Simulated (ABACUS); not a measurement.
# Band-structure run of Pt

The run: band-structure run of Pt (Fm-3m, 1 atom in the cell). Method and program: Kohn-Sham DFT of a periodic cell, TM, SG15 ONCV 1.2 PBE, no spin polarisation (ABACUS 3.10.1).

The structure derives from an entry of the Crystallography Open Database. It belongs to a series of runs on one base structure; here: bands on the converged density.

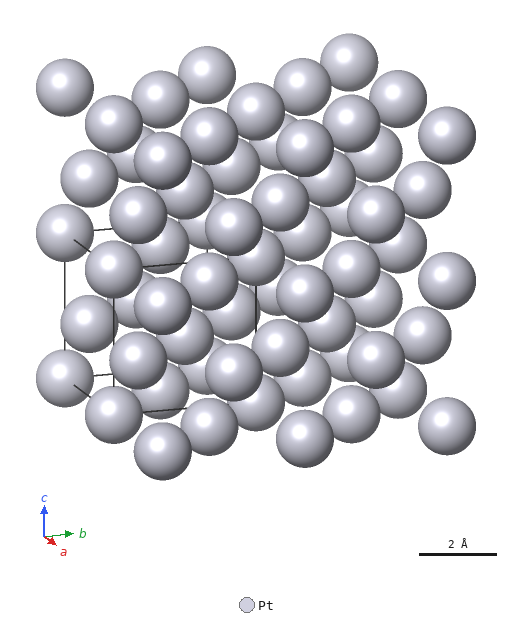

**Figure 1.** The input geometry (spheres-only view of the cell 4 times as large as that of the calculation, set on its symmetry axes, repeated 2 × 2 × 2, seen slightly off an axis).

## Input
```
INPUT_PARAMETERS
suffix              Pt
calculation         nscf
basis_type          pw
pseudo_dir          ./
symmetry            -1
dft_functional      MGGA_X_TM+MGGA_C_TM
ecutwfc             97.0
pseudo_rcut         10
nspin               1
nbands              19
ks_solver           dav
smearing_method     fd
smearing_sigma      0.00367493
scf_thr             1e-08
scf_nmax            100
mixing_type         broyden
mixing_beta         0.7
mixing_tau          1
init_chg            file
pw_diag_thr         1e-07
out_band            1
kpar                4
```

## File STRU
```
ATOMIC_SPECIES
Pt 195.0840 Pt_ONCV_PBE-1.2.upf

LATTICE_CONSTANT
1.8897261246

LATTICE_VECTORS
0.0000000000 1.9609000000 1.9609000000
1.9609000000 0.0000000000 1.9609000000
1.9609000000 1.9609000000 0.0000000000

ATOMIC_POSITIONS
Direct

Pt
0.0
1
0.0000000000 0.0000000000 0.0000000000 1 1 1
```

## File KPT
```
K_POINTS
12
Line
0.00000000 0.00000000 0.00000000 10 // G
0.50000000 0.00000000 0.50000000 10 // X
0.50000000 0.25000000 0.75000000 10 // W
0.37500000 0.37500000 0.75000000 10 // K
0.00000000 0.00000000 0.00000000 10 // G
0.50000000 0.50000000 0.50000000 10 // L
0.62500000 0.25000000 0.62500000 10 // U
0.50000000 0.25000000 0.75000000 10 // W
0.50000000 0.50000000 0.50000000 10 // L
0.37500000 0.37500000 0.75000000 1 // K
0.62500000 0.25000000 0.62500000 10 // U
0.50000000 0.00000000 0.50000000 1 // X
```

Hardware: 4 threads of Intel Xeon (Granite Rapids), 16 GiB of memory available, shared host.

Launch command:
```bash
OMP_NUM_THREADS=1 mpirun -np 4 abacus > log
```

## The program's output
```
ABACUS v3.10.1

               Atomic-orbital Based Ab-initio Computation at UStc

 ------------------------------------------------------------------------------------

 READING GENERAL INFORMATION
                           global_out_dir = OUT.Pt/
                           global_in_card = INPUT
                               pseudo_dir = ./
                              orbital_dir =
                                    DSIZE = 4
                                    GSIZE = 1

 READING UNITCELL INFORMATION
                                    ntype = 1
                  lattice constant (Bohr) = 1.88973
              lattice constant (Angstrom) = 1

 READING ATOM TYPE 1
                               atom label = Pt
                      L=0, number of zeta = 1
                      L=1, number of zeta = 1
                      L=2, number of zeta = 1
             number of atom for this type = 1

                        TOTAL ATOM NUMBER = 1
DIRECT COORDINATES
    atom                   x                   y                   z     mag                  vx                  vy                  vz
taud_Pt1            0.0000000000        0.0000000000        0.0000000000  0.0000        0.0000000000        0.0000000000        0.0000000000

                          Volume (Bohr^3) = 101.764
                             Volume (A^3) = 15.0798

 Lattice vectors: (Cartesian coordinate: in unit of a_0)
                   +0             +1.9609             +1.9609
              +1.9609                  +0             +1.9609
              +1.9609             +1.9609                  +0
 Reciprocal vectors: (Cartesian coordinate: in unit of 2 pi/a_0)
            -0.254985           +0.254985           +0.254985
            +0.254985           -0.254985           +0.254985
            +0.254985           +0.254985           -0.254985
 The esolver type has been set to : ksdft_pw

                PAO radial cut off (Bohr) = 10

 Read in pseudopotential file is Pt_ONCV_PBE-1.2.upf
                     pseudopotential type = NC
          exchange-correlation functional = PBE
                 nonlocal core correction = 0
                        valence electrons = 18
                                     lmax = 3
                           number of zeta = 0
                     number of projectors = 8
                           L of projector = 0
                           L of projector = 0
                           L of projector = 1
                           L of projector = 1
                           L of projector = 2
                           L of projector = 2
                           L of projector = 3
                           L of projector = 3
 XC functional updated to : MGGA_X_TM+MGGA_C_TM
          exchange-correlation functional = MGGA_X_TM+MGGA_C_TM
     initial pseudo atomic orbital number = 0

 SETUP THE ELECTRONS NUMBER
            electron number of element Pt = 18
      total electron number of element Pt = 18
            AUTOSET number of electrons:  = 18
                           occupied bands = 9
                                   NBANDS = 19
                                   NLOCAL = 9

%%%%%%%%%%%%%%%%%%%%%%%%%%%%%%%%%%%%%%%%%%%%%%%%%%%%%%%%%%%%%%%%%%%%%%%%%%%%%%%%%%%%%%%%%%%%%%%%%%%%%%%%%%
 Warning: the number of valence electrons in pseudopotential > 10 for Pt: [Xe] 4f14 5d9 6s1
 Pseudopotentials with additional electrons can yield (more) accurate outcomes, but may be less efficient.
 If you're confident that your chosen pseudopotential is appropriate, you can safely ignore this warning.
%%%%%%%%%%%%%%%%%%%%%%%%%%%%%%%%%%%%%%%%%%%%%%%%%%%%%%%%%%%%%%%%%%%%%%%%%%%%%%%%%%%%%%%%%%%%%%%%%%%%%%%%%%

 SETUP THE PLANE WAVE BASIS
 energy cutoff for charge/potential (unit:Ry) = 388
            fft grid for charge/potential = [ 36, 36, 36 ]
                        fft grid division = [ 1, 1, 1 ]
        big fft grid for charge/potential = [ 36, 36, 36 ]
                                     nbxx = 46656
                                     nrxx = 46656

 SETUP PLANE WAVES FOR CHARGE/POTENTIAL
                    number of plane waves = 13323
                         number of sticks = 745

 PARALLEL PW FOR CHARGE/POTENTIAL
     PROC   COLUMNS(POT)             PW
        1            745          13323
 --------------- sum -------------------
        1            745          13323
                            number of |g| = 182
                                  max |g| = 35.0443
                                  min |g| = 0

----------- Double Check Mixing Parameters Begin ------------
mixing_type: broyden
mixing_beta: 0.7
mixing_gg0: 1
mixing_gg0_min: 0.1
mixing_ndim: 8
----------- Double Check Mixing Parameters End ------------

 SETUP K-POINTS
                                    nspin = 1
                                   nkstot = 102
K-POINTS DIRECT COORDINATES
 KPOINTS    DIRECT_X    DIRECT_Y    DIRECT_Z  WEIGHT
       1  0.00000000  0.00000000  0.00000000  1.0000
       2  0.05000000  0.00000000  0.05000000  1.0000
       3  0.10000000  0.00000000  0.10000000  1.0000
       4  0.15000000  0.00000000  0.15000000  1.0000
       5  0.20000000  0.00000000  0.20000000  1.0000
       6  0.25000000  0.00000000  0.25000000  1.0000
       7  0.30000000  0.00000000  0.30000000  1.0000
       8  0.35000000  0.00000000  0.35000000  1.0000
       9  0.40000000  0.00000000  0.40000000  1.0000
      10  0.45000000  0.00000000  0.45000000  1.0000
      11  0.50000000  0.00000000  0.50000000  1.0000
      12  0.50000000  0.02500000  0.52500000  1.0000
      13  0.50000000  0.05000000  0.55000000  1.0000
      14  0.50000000  0.07500000  0.57500000  1.0000
      15  0.50000000  0.10000000  0.60000000  1.0000
      16  0.50000000  0.12500000  0.62500000  1.0000
      17  0.50000000  0.15000000  0.65000000  1.0000
      18  0.50000000  0.17500000  0.67500000  1.0000
      19  0.50000000  0.20000000  0.70000000  1.0000
      20  0.50000000  0.22500000  0.72500000  1.0000
      21  0.50000000  0.25000000  0.75000000  1.0000
      22  0.48750000  0.26250000  0.75000000  1.0000
      23  0.47500000  0.27500000  0.75000000  1.0000
      24  0.46250000  0.28750000  0.75000000  1.0000
      25  0.45000000  0.30000000  0.75000000  1.0000
      26  0.43750000  0.31250000  0.75000000  1.0000
      27  0.42500000  0.32500000  0.75000000  1.0000
      28  0.41250000  0.33750000  0.75000000  1.0000
      29  0.40000000  0.35000000  0.75000000  1.0000
      30  0.38750000  0.36250000  0.75000000  1.0000
[... 72 further k points ...]

           k-point number in this process = 26
       minimum distributed K point number = 25

[... K-POINTS CARTESIAN COORDINATES: 26 rows ...]

[... K-POINTS DIRECT COORDINATES: 26 rows ...]

 SETUP PLANE WAVES FOR WAVE FUNCTIONS
     energy cutoff for wavefunc (unit:Ry) = 97
              fft grid for wave functions = [ 36, 36, 36 ]
                    number of plane waves = 2109
                         number of sticks = 211

 PARALLEL PW FOR WAVE FUNCTIONS
     PROC   COLUMNS(POT)             PW
        1            211           2109
 --------------- sum -------------------
        1            211           2109

 SETUP NONLOCAL PSEUDOPOTENTIALS IN PLANE WAVE BASIS
 Pt non-local projectors:
 projector 1 L=0
 projector 2 L=0
 projector 3 L=1
 projector 4 L=1
 projector 5 L=2
 projector 6 L=2
 projector 7 L=3
 projector 8 L=3
      TOTAL NUMBER OF NONLOCAL PROJECTORS = 32

 Init Non-Local PseudoPotential table :
 Init Non-Local-Pseudopotential done.

                                     npwx = 1660

 -------------------------------------------
 NONSELF-CONSISTENT
 -------------------------------------------
                                 init_chg = file
 try to read charge from file
 Read in the charge density: OUT.Pt//Pt-CHARGE-DENSITY.restart
 try to read kinetic energy density from file
 Read in the kinetic energy density: OUT.Pt//Pt-TAU-DENSITY.restart

 PW ALGORITHM --------------- ION=   1  ELEC=   1--------------------------------
 k(1/102) Iter steps (avg)=16 threshold=1e-07
 k(2/102) Iter steps (avg)=16 threshold=1e-07
 k(3/102) Iter steps (avg)=16 threshold=1e-07
 k(4/102) Iter steps (avg)=16 threshold=1e-07
 k(5/102) Iter steps (avg)=20 threshold=1e-07
 k(6/102) Iter steps (avg)=19 threshold=1e-07
 k(7/102) Iter steps (avg)=17 threshold=1e-07
 k(8/102) Iter steps (avg)=19 threshold=1e-07
 k(9/102) Iter steps (avg)=21 threshold=1e-07
 k(10/102) Iter steps (avg)=18 threshold=1e-07
 k(11/102) Iter steps (avg)=19 threshold=1e-07
 k(12/102) Iter steps (avg)=19 threshold=1e-07
 k(13/102) Iter steps (avg)=20 threshold=1e-07
 k(14/102) Iter steps (avg)=21 threshold=1e-07
 k(15/102) Iter steps (avg)=23 threshold=1e-07
 k(16/102) Iter steps (avg)=22 threshold=1e-07
 k(17/102) Iter steps (avg)=23 threshold=1e-07
 k(18/102) Iter steps (avg)=23 threshold=1e-07
 k(19/102) Iter steps (avg)=21 threshold=1e-07
 k(20/102) Iter steps (avg)=21 threshold=1e-07
 k(21/102) Iter steps (avg)=20 threshold=1e-07
 k(22/102) Iter steps (avg)=21 threshold=1e-07
 k(23/102) Iter steps (avg)=20 threshold=1e-07
 k(24/102) Iter steps (avg)=20 threshold=1e-07
 k(25/102) Iter steps (avg)=17 threshold=1e-07
 k(26/102) Iter steps (avg)=17 threshold=1e-07
[... levels at 26 k points of this process ...]

 Density error is 0.00000000000
                          Error Threshold = 1.00000000000e-07
----------------------------------------------------------
     Energy           Rydberg                 eV
----------------------------------------------------------
 E_KohnSham     -242.2756660609      -3296.3295451737
 E_KS(sigma->0) -242.2751993749      -3296.3231955847
 E_Harris       -242.2756660609      -3296.3295451737
 E_band         -9.6086727705        -130.7326998958
 E_one_elec     -58.3625099783       -794.0626852874
 E_Hartree      39.5076946667        537.5297623110
 E_xc           -22.9787255696       -312.6416005245
 E_Ewald        -200.4411918076      -2727.1423224949
 E_entropy(-TS) -0.0009333720        -0.0126991780
 E_descf        0.0000000000         0.0000000000
 E_exx          0.0000000000         0.0000000000
 E_Fermi        1.7427242519         23.7109798687
----------------------------------------------------------

 charge density convergence is achieved
 final etot is -3296.3295452 eV
 EFERMI = 23.710979869 eV

 STATE ENERGY(eV) AND OCCUPATIONS    NSPIN == 1
 1/26 kpoint (Cartesian) = 0.0000 0.0000 0.0000 (1639 pws)
       1       -75.5636      0.0196078
       2       -29.4841      0.0196078
       3       -29.4841      0.0196078
       4       -29.4841      0.0196078
       5        13.2103      0.0196078
       6        19.5714      0.0196078
       7        19.5714      0.0196078
       8        19.5714      0.0196078
       9        21.6742      0.0196078
      10        21.6742      0.0196078
      11        37.6940        0.00000
      12        42.6688        0.00000
      13        42.6688        0.00000
      14        42.6688        0.00000
      15        47.5890        0.00000
      16        54.8484        0.00000
      17        54.8484        0.00000
      18        54.8484        0.00000
      19        57.7929        0.00000

 2/26 kpoint (Cartesian) = 0.0000 0.025498 0.0000 (1659 pws)
       1       -75.5625      0.0196078
       2       -29.4952      0.0196078
       3       -29.4884      0.0196078
       4       -29.4884      0.0196078
       5        13.3441      0.0196078
       6        19.4810      0.0196078
       7        19.6410      0.0196078
       8        19.6410      0.0196078
       9        21.5744      0.0196078
      10        21.7098      0.0196078
      11        37.9055        0.00000
      12        42.2283        0.00000
      13        42.7020        0.00000
      14        42.7020        0.00000
      15        48.4696        0.00000
      16        53.5389        0.00000
      17        53.5389        0.00000
      18        54.9115        0.00000
      19        56.4434        0.00000

 3/26 kpoint (Cartesian) = 0.0000 0.050997 0.0000 (1643 pws)
       1       -75.5595      0.0196078
       2       -29.5275      0.0196078
       3       -29.5008      0.0196078
       4       -29.5008      0.0196078
       5        13.7370      0.0196078
       6        19.2275      0.0196078
       7        19.8482      0.0196078
       8        19.8482      0.0196078
       9        21.2950      0.0196078
      10        21.8143      0.0196078
      11        38.5159        0.00000
      12        41.4621        0.00000
      13        42.7295        0.00000
      14        42.7295        0.00000
      15        50.5205        0.00000
      16        51.6088        0.00000
      17        51.6088        0.00000
      18        53.6780        0.00000
      19        55.1028        0.00000

 4/26 kpoint (Cartesian) = 0.0000 0.076495 0.0000 (1647 pws)
       1       -75.5548      0.0196078
       2       -29.5773      0.0196078
       3       -29.5201      0.0196078
       4       -29.5201      0.0196078
       5        14.3589      0.0196078
       6        18.8556      0.0196078
       7        20.1886      0.0196078
       8        20.1886      0.0196078
       9        20.8986      0.0196078
      10        21.9803      0.0196078
      11        39.4607        0.00000
      12        40.8763        0.00000
      13        42.5087        0.00000
      14        42.5087        0.00000
      15        50.1443        0.00000
      16        50.1443        0.00000
      17        50.4697        0.00000
      18        53.2524        0.00000
      19        55.4290        0.00000

 5/26 kpoint (Cartesian) = 0.0000 0.10199 0.0000 (1632 pws)
       1       -75.5488      0.0196078
       2       -29.6393      0.0196078
       3       -29.5445      0.0196078
       4       -29.5445      0.0196078
       5        15.1405      0.0196078
       6        18.4210      0.0196078
       7        20.5013      0.0196078
       8        20.6531      0.0196078
       9        20.6531      0.0196078
      10        22.1954      0.0196078
      11        40.5768        0.00000
      12        40.6482        0.00000
      13        41.7144        0.00000
      14        41.7144        0.00000
      15        47.3246        0.00000
      16        49.6236        0.00000
      17        49.6236        0.00000
      18        55.9030        0.00000
      19        56.2233        0.00000

 6/26 kpoint (Cartesian) = 0.0000 0.12749 0.0000 (1636 pws)
       1       -75.5422      0.0196078
       2       -29.7071      0.0196078
       3       -29.5714      0.0196078
       4       -29.5714      0.0196078
       5        15.9261      0.0196078
       6        17.9758      0.0196078
       7        20.3080      0.0196078
       8        21.2256      0.0196078
       9        21.2256      0.0196078
      10        22.4421      0.0196078
      11        40.3499        0.00000
      12        40.3499        0.00000
      13        40.4556        0.00000
      14        41.9702        0.00000
      15        44.3527        0.00000
      16        50.1101        0.00000
      17        50.1101        0.00000
      18        56.0989        0.00000
      19        56.5454        0.00000

[... levels at 20 further k points ...]

 --------------------------------------------
 !FINAL_ETOT_IS -3296.329545173743 eV
 --------------------------------------------

 Output bands in file: OUT.Pt/BANDS_1.dat
```

## Standard output
```
ABACUS v3.10.1

               Atomic-orbital Based Ab-initio Computation at UStc

 dft_functional readin is: MGGA_X_TM+MGGA_C_TM
 dft_functional in pseudopot file is: PBE
 Please make sure this is what you need

%%%%%%%%%%%%%%%%%%%%%%%%%%%%%%%%%%%%%%%%%%%%%%%%%%%%%%%%%%%%%%%%%%%%%%%%%%%%%%%%%%%%%%%%%%%%%%%%%%%%%%%%%
 Warning: the number of valence electrons in pseudopotential > 10 for Pt: [Xe] 4f14 5d9 6s1
 Pseudopotentials with additional electrons can yield (more) accurate outcomes, but may be less efficient.
 If you're confident that your chosen pseudopotential is appropriate, you can safely ignore this warning.
%%%%%%%%%%%%%%%%%%%%%%%%%%%%%%%%%%%%%%%%%%%%%%%%%%%%%%%%%%%%%%%%%%%%%%%%%%%%%%%%%%%%%%%%%%%%%%%%%%%%%%%%%

 UNIFORM GRID DIM        : 36 * 36 * 36
 UNIFORM GRID DIM(BIG)   : 36 * 36 * 36
func,idMGGA_X_TM 540
func,idMGGA_C_TM 251
 ---------------------------------------------------------
 ---------------------------------------------------------
 SPIN    KPOINTS         PROCESSORS  THREADS
 1       102             4           4
 ---------------------------------------------------------
 Use plane wave basis
 ---------------------------------------------------------
 ELEMENT NATOM       XC
 Pt      1
 ---------------------------------------------------------
 Initial plane wave basis and FFT box
 ---------------------------------------------------------
 -------------------------------------------
 NONSELF-CONSISTENT :
 -------------------------------------------
 START CHARGE      : file
 ITER       ETOT/eV          EDIFF/eV         DRHO         DKIN     TIME/s
 DA1     -3.29632955e+03   0.00000000e+00   0.0000e+00   0.0000e+00  15.96
```

## Summary

- outcome: converged
- space group (tolerance 0.01 Å): Fm-3m (225)
- electrons treated: 18
- Fermi energy of the self-consistent step: 23.306 eV
- wall time: 16 s (CPU time 65 s)
- peak memory: 0.36 GiB

## Remarks

Spin–orbit coupling is left out, which matters for Pt.
